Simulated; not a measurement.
# Surface and inner layers of WSi₂(100)

A free-standing slab of WSi₂ with (100) faces, 18 atoms in the cell. Calculated with the PBE functional (a plane-wave cutoff of 420 eV and 12 × 6 × 1 k-points). Curves are smoothed (Gaussian, σ = 0.15 eV).

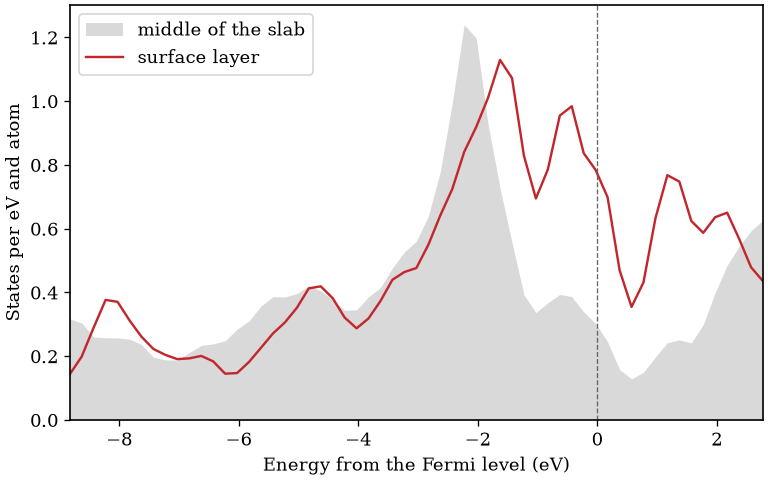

At the Fermi level a surface atom has 0.77 states per eV, an atom in the middle 0.30. Within 1 eV below zero the surface layer's states are a mix of W 5d (55 %) and Si 3p (35 %), those in the middle mostly W 5d (71 %) with Si 3p (23 %).

The run has no spin–orbit coupling, which matters for W. So thin a slab has no true bulk in its middle.

The run (SCF, states at listed k-points and DOS, PBE, Si2W, 18 atoms, k-mesh 12×6×1, cutoff 420 eV) took 2.6 min on 4 threads of AMD EPYC (Zen 3), shared host.
